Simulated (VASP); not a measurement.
# A VASP study of Co2Si (LDA): structure first, properties next, part 3 of 8

Wanted: the relaxed cell of Co2Si and its properties. The start is a cell from a database of measured crystal structures.

VASP 6.6.1; LDA, spin-polarised from a ferromagnetic start; plane waves and PAW (Co, Si).

So far. Step 2 (Full relaxation (LDA)): It ends with a largest force of 0.009 eV/Å and a pressure of -0.03 GPa. The volume lies -8.4 % from that of the database's start, which holds the thermal and zero-point expansion of its experiment. LDA is known to overbind. Step 3 (Second relaxation): It ends with a largest force of 0.009 eV/Å and a pressure of 0.13 GPa.

## Step 4: Density, ELF and potential (LDA)

The relaxed cell gets a fresh self-consistent run, on a basis set for its own volume, to fix the density and to check the remaining stress.

Input file INCAR:

```
SYSTEM = Co2Si
PREC = Accurate
ENCUT = 400
EDIFF = 1E-06
NELM = 100
ISMEAR = 1
SIGMA = 0.2
LREAL = .FALSE.
ALGO = Normal
GGA = CA
NBANDS = 72
ISPIN = 2
MAGMOM = 2 2 2 2 2 2 2 2 0 0 0 0
LASPH = .TRUE.
LMAXMIX = 4
LORBIT = 11
LWAVE = .FALSE.
LCHARG = .TRUE.
ISIF = 2
LELF = .TRUE.
LVHAR = .TRUE.
```

Input file POSCAR:

```
Co2Si
1.0
    4.7585978394      0.0000000000      0.0000000000
    0.0000000000      3.6340139510      0.0000000000
    0.0000000000      0.0000000000      6.9083654600
Co Si
8 4
Direct
    0.9612816497      0.7500000000      0.2190710225
    0.0387183503      0.2500000000      0.7809289775
    0.5387183503      0.2500000000      0.7190710225
    0.4612816497      0.7500000000      0.2809289775
    0.8269580259      0.7500000000      0.5652619719
    0.1730419741      0.2500000000      0.4347380281
    0.6730419741      0.2500000000      0.0652619719
    0.3269580259      0.7500000000      0.9347380281
    0.3003515370      0.7500000000      0.6051071755
    0.6996484630      0.2500000000      0.3948928245
    0.1996484630      0.2500000000      0.1051071755
    0.8003515370      0.7500000000      0.8948928245
```

Input file KPOINTS:

```
Automatic mesh
0
Gamma
6 7 4
0 0 0
```

Potentials, in the order of the species: Co and Si (LDA family, release 64).

Run with:

```console
$ mpirun -np 8 vasp_std
```

What it wrote:

```text
[banner, memory and clock lines left out]
running    8 mpi-ranks, on    1 nodes
 distrk:  each k-point on    8 cores,    1 groups
 distr:  one band on    1 cores,    8 groups

 POSCAR found type information on POSCAR CoSi
 POSCAR found :  2 types and      12 ions
 [... a notice as in an earlier step ...]

 LDA part: xc-table for (Slater(with rela. corr.)+CA(PZ))
 , standard interpolation
 POSCAR, INCAR and KPOINTS ok, starting setup
 FFT: planning ... GRIDC
 FFT: planning ... GRID_SOFT
 FFT: planning ... GRID
 WAVECAR not read
 entering main loop
       N       E                     dE             d eps       ncg     rms          rms(c)
DAV:   1     0.629718462598E+03    0.62972E+03   -0.29169E+04 13824   0.128E+03
DAV:   2    -0.348319542720E+02   -0.66455E+03   -0.61368E+03 13824   0.317E+02
DAV:   3    -0.103584296072E+03   -0.68752E+02   -0.60270E+02 14752   0.122E+02
DAV:   4    -0.106233843950E+03   -0.26495E+01   -0.26211E+01 16112   0.259E+01
DAV:   5    -0.106316077569E+03   -0.82234E-01   -0.82196E-01 18296   0.373E+00    0.415E+01
DAV:   6    -0.107044973686E+03   -0.72890E+00   -0.91193E+01 16720   0.107E+02    0.301E+01
DAV:   7    -0.991305417329E+02    0.79144E+01   -0.47852E+01 16184   0.970E+01    0.252E+01
DAV:   8    -0.987688333249E+02    0.36171E+00   -0.20210E+01 17048   0.780E+01    0.200E+01
DAV:   9    -0.962115609759E+02    0.25573E+01   -0.43598E+00 17624   0.346E+01    0.485E+00
DAV:  10    -0.961507667593E+02    0.60794E-01   -0.81520E-01 16736   0.658E+00    0.243E+00
DAV:  11    -0.961314530520E+02    0.19314E-01   -0.95247E-02 17640   0.275E+00    0.113E+00
DAV:  12    -0.961299677774E+02    0.14853E-02   -0.13524E-02 16328   0.822E-01    0.372E-01
DAV:  13    -0.961302100965E+02   -0.24232E-03   -0.15349E-03 18544   0.250E-01    0.282E-01
DAV:  14    -0.961304211773E+02   -0.21108E-03   -0.32929E-04 20632   0.140E-01    0.174E-01
DAV:  15    -0.961307373128E+02   -0.31614E-03   -0.49103E-04 19168   0.197E-01    0.137E-01
DAV:  16    -0.961308839051E+02   -0.14659E-03   -0.19957E-04 18656   0.102E-01    0.936E-02
DAV:  17    -0.961310063458E+02   -0.12244E-03   -0.97728E-05 21616   0.827E-02    0.810E-02
DAV:  18    -0.961311268261E+02   -0.12048E-03   -0.16197E-04 18144   0.124E-01    0.608E-02
DAV:  19    -0.961312555518E+02   -0.12873E-03   -0.40847E-04 17568   0.194E-01    0.383E-02
DAV:  20    -0.961313252437E+02   -0.69692E-04   -0.32664E-04 19568   0.144E-01    0.275E-02
DAV:  21    -0.961313696574E+02   -0.44414E-04   -0.27032E-04 17080   0.154E-01    0.173E-02
DAV:  22    -0.961313934675E+02   -0.23810E-04   -0.23868E-04 19528   0.125E-01    0.130E-02
DAV:  23    -0.961314040599E+02   -0.10592E-04   -0.10166E-04 20152   0.769E-02    0.924E-03
DAV:  24    -0.961314074689E+02   -0.34090E-05   -0.29175E-05 18064   0.433E-02    0.504E-03
DAV:  25    -0.961314085326E+02   -0.10637E-05   -0.10110E-05 16216   0.218E-02    0.249E-03
DAV:  26    -0.961314086709E+02   -0.13833E-06   -0.18556E-06  8000   0.106E-02
   1 F= -.96131409E+02 E0= -.96126023E+02  d E =-.161578E-01  mag=    -0.0044
```

Wall time 1.7 min (8 MPI ranks of AMD EPYC 9R45, shared host); peak memory 1.3 GiB.

Parts of OUTCAR (step 4):

```text
  LATTYP: Found a simple orthorhombic cell.
 ALAT       =     3.6340139510
 B/A-ratio  =     1.3094605314
 C/A-ratio  =     1.9010288769

 Found     48 irreducible k-points:

   NELECT =      88.0000    total number of electrons

 E-fermi :  12.4490

 spin component 1
 k-point     1 :       0.0000    0.0000    0.0000
  band No.  band energies     occupation
    ...
     40      12.0435      1.00731
     41      12.0820      1.01312
     42      12.0999      1.01662
     43      12.2587      1.01929
     44      12.3959      0.71597
     45      12.5034      0.27901
     46      12.5254      0.20135
     47      12.9577     -0.00095
     48      13.4964     -0.00000
     49      14.2567     -0.00000
    ...

 k-point     2 :       0.1667    0.0000    0.0000
  band No.  band energies     occupation
    ...
     40      11.9115      1.00048
     41      11.9885      1.00267
     42      12.2110      1.03526
     43      12.2443      1.02737
     44      12.3311      0.91521
     45      12.5201      0.21897
     46      12.7461     -0.02830
     47      12.9363     -0.00153
     48      13.8897     -0.00000
     49      14.8497     -0.00000
    ...

 k-point     3 :       0.3333    0.0000    0.0000
  band No.  band energies     occupation
    ...
     40      11.9741      1.00199
     41      12.0220      1.00504
     42      12.0882      1.01429
     43      12.2905      0.98810
     44      12.4411      0.53335
     45      12.4621      0.44445
     46      12.5159      0.23377
     47      13.7532     -0.00000
     48      14.9629     -0.00000
     49      15.6376     -0.00000
    ...

 k-point     4 :       0.5000    0.0000    0.0000
  band No.  band energies     occupation
    ...
     40      11.9896      1.00273
     41      12.2092      1.03535
     42      12.2092      1.03535
     43      12.2196      1.03442
     44      12.2196      1.03442
     45      12.5088      0.25919
     46      12.5088      0.25919
     47      14.8256     -0.00000
     48      14.8256     -0.00000
     49      15.5443     -0.00000
    ...

  Total        0.2323676      0.2584324      0.2449975     -0.0000000      0.0000000      0.0000000
  in kB        3.1163434      3.4659054      3.2857254     -0.0000000      0.0000000      0.0000000
  external PRESSURE =       3.2893247 kB  Pullay stress =       0.0000000 kB

  energy-cutoff  :      400.00
  volume of cell :      119.47
      direct lattice vectors                 reciprocal lattice vectors
     4.758597839  0.000000000  0.000000000     0.210145937  0.000000000  0.000000000
     0.000000000  3.634013951  0.000000000     0.000000000  0.275177810  0.000000000
     0.000000000  0.000000000  6.908365460     0.000000000  0.000000000  0.144752041

 POSITION                                       TOTAL-FORCE (eV/Angst)
 -----------------------------------------------------------------------------------
      4.57435      2.72551      1.51342        -0.001817      0.000000      0.003853
      0.18425      0.90850      5.39494         0.001817     -0.000000     -0.003853
      2.56354      0.90850      4.96761         0.001817      0.000000      0.003853
      2.19505      2.72551      1.94076        -0.001817      0.000000     -0.003853
      3.93516      2.72551      3.90504         0.002143      0.000000     -0.000519
      0.82344      0.90850      3.00333        -0.002143     -0.000000      0.000519
      3.20274      0.90850      0.45085        -0.002143      0.000000     -0.000519
      1.55586      2.72551      6.45751         0.002143      0.000000      0.000519
      1.42925      2.72551      4.18030         0.008488      0.000000     -0.001435
      3.32935      0.90850      2.72806        -0.008488      0.000000      0.001435
      0.95005      0.90850      0.72612        -0.008488      0.000000     -0.001435
      3.80855      2.72551      6.18225         0.008488     -0.000000      0.001435
 -----------------------------------------------------------------------------------
    total drift:                                0.000000      0.000000      0.000000

  FREE ENERGIE OF THE ION-ELECTRON SYSTEM (eV)
  ---------------------------------------------------
  free  energy   TOTEN  =       -96.1314086709 eV

  energy  without entropy=      -96.1152508984  energy(sigma->0) =      -96.12602275

 total charge
# of ion       s       p       d       tot
------------------------------------------
    1        0.471   0.626   7.521   8.619
    2        0.471   0.626   7.521   8.619
    3        0.471   0.626   7.521   8.619
    4        0.471   0.626   7.521   8.619
    5        0.489   0.652   7.575   8.716
    6        0.489   0.652   7.575   8.716
    7        0.489   0.652   7.575   8.716
    8        0.489   0.652   7.575   8.716
    9        0.740   0.951   0.000   1.692
   10        0.740   0.951   0.000   1.692
   11        0.740   0.951   0.000   1.692
   12        0.740   0.951   0.000   1.692
--------------------------------------------------
tot          6.800   8.919  60.385  76.105

 magnetization (x)
# of ion       s       p       d       tot
------------------------------------------
    1        0.000   0.000  -0.001  -0.001
    2        0.000   0.000  -0.001  -0.001
    3        0.000   0.000  -0.001  -0.001
    4        0.000   0.000  -0.001  -0.001
    5        0.000   0.000  -0.001  -0.001
    6        0.000   0.000  -0.001  -0.001
    7        0.000   0.000  -0.001  -0.001
    8        0.000   0.000  -0.001  -0.001
    9        0.000   0.000   0.000   0.000
   10        0.000   0.000   0.000   0.000
   11        0.000   0.000   0.000   0.000
   12        0.000   0.000   0.000   0.000
--------------------------------------------------
tot          0.000   0.000  -0.007  -0.006

[... 6 parts as in an earlier step ...]

[... 10 further parts left out ...]
```

With spin, VASP writes an ELF for each channel.

Numbers from this step:

```
SCF cycles                                        : 26
free energy (TOTEN)                               : -96.1314 eV
energy at zero smearing                           : -96.1260 eV
pressure                                          : 0.3289 GPa
moment of the cell, from the last line of the log : 0 μB
```

Valence electrons inside each PAW sphere by angular momentum. Sphere charges, by row:

```tsv
atom	s (e)	p (e)	d (e)	tot (e)
Co1	0.471	0.626	7.521	8.619
Co2	0.471	0.626	7.521	8.619
Co3	0.471	0.626	7.521	8.619
Co4	0.471	0.626	7.521	8.619
Co5	0.489	0.652	7.575	8.716
Co6	0.489	0.652	7.575	8.716
Co7	0.489	0.652	7.575	8.716
Co8	0.489	0.652	7.575	8.716
Si9	0.74	0.951	0	1.692
Si10	0.74	0.951	0	1.692
Si11	0.74	0.951	0	1.692
Si12	0.74	0.951	0	1.692
```

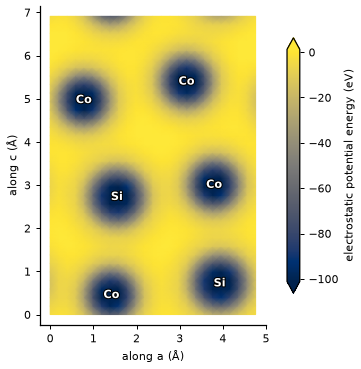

Electrostatic potential energy in the ac plane at fractional y = 0.250, with atoms of Co and Si within 0.2 Å of it. With pseudopotentials it is smooth inside the atoms' cores, unlike the true potential. The map starts off the cell's origin, so that atoms lie inside it.

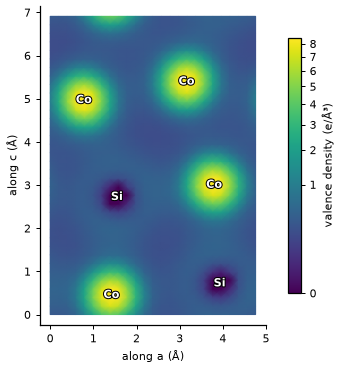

Valence density in the ac plane at fractional y = 0.250, with atoms of Co and Si within 0.2 Å of it. It is the smooth field of the valence electrons, not physical close to the nuclei. The map starts off the cell's origin, so that atoms lie inside it. The colour scale is stretched toward low values.

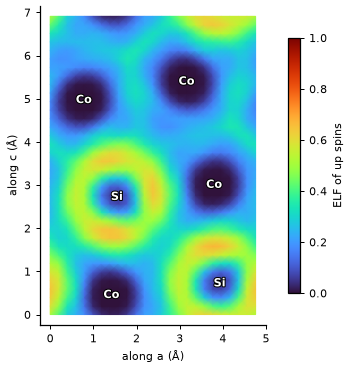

ELF of up spins in the ac plane at fractional y = 0.250, with atoms of Co and Si within 0.2 Å of it. It is the smooth field of the valence electrons, not physical close to the nuclei. The map starts off the cell's origin, so that atoms lie inside it.

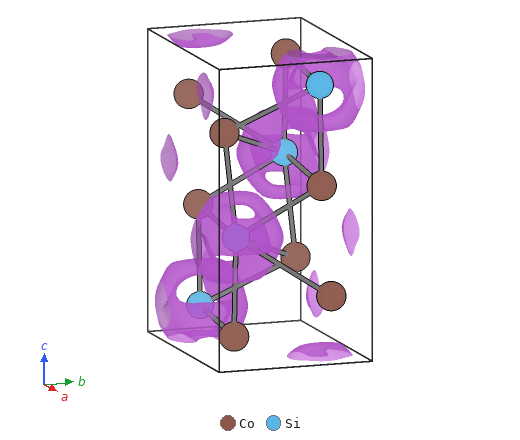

Surface of ELF of up spins = 0.59.

In this run the pressure is 0.33 GPa, with stress components up to 0.35 GPa and forces up to 0.009 eV/Å, so either the cell is not fully relaxed at these settings or the loop stopped before the stress settled.

(Continued in part 4 of 8.)

[Lines on the potential files, build, host, timing and source positions are cut from VASP's logs without a mark.]

[Logs are printed without paths, hosts, clocks, repeated set-up lines and the standing remarks that a program may print on its own settings, such as how far it seeks lower states.]

[Hosts, paths, dates, database ids (printed as entryN), source tags and the programs' standing remarks are cut or masked in the printed files.]

[A measured line is paired with the nearest computed mode of its activity, which favours agreement.]

[In band tables of VASP the shares of atoms and orbitals are scaled to a sum of 1 inside the atoms' spheres.]
